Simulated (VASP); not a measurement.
# Density of states of LiF

Griceite (LiF) in the cubic space group Fm3̄m; a = 3.958 Å. Computed with r²SCAN+rVV10 in VASP (14 × 14 × 14 k-points). The cell was relaxed with r²SCAN+rVV10. Zero is the top of the valence band.

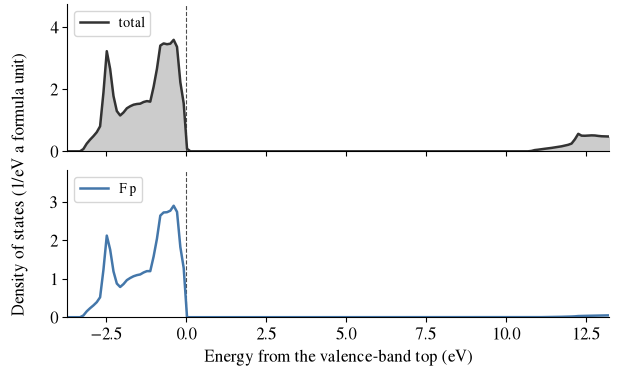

A gap of 10.73 eV parts the filled from the empty states on this mesh. From about −3.2 eV up to zero the filled states follow one another without a break and hold 6 electrons a formula unit; taken together they are mostly F p (about 75 %). The run's other 4 electrons a formula unit lie deeper. r²SCAN as a rule gives too small a gap, so the measured one is probably larger. The curves by orbital and the shares of the total count only what lies inside spheres round the atoms; the rest lies between them.

Cost of the run (VASP, SCF and DOS, r2SCAN+rVV10, LiF, 2 atoms, k-mesh 14×14×14, cutoff 650 eV): 32 s of wall time on 2 MPI ranks of Intel Xeon 6975P-C (Granite Rapids), shared host.
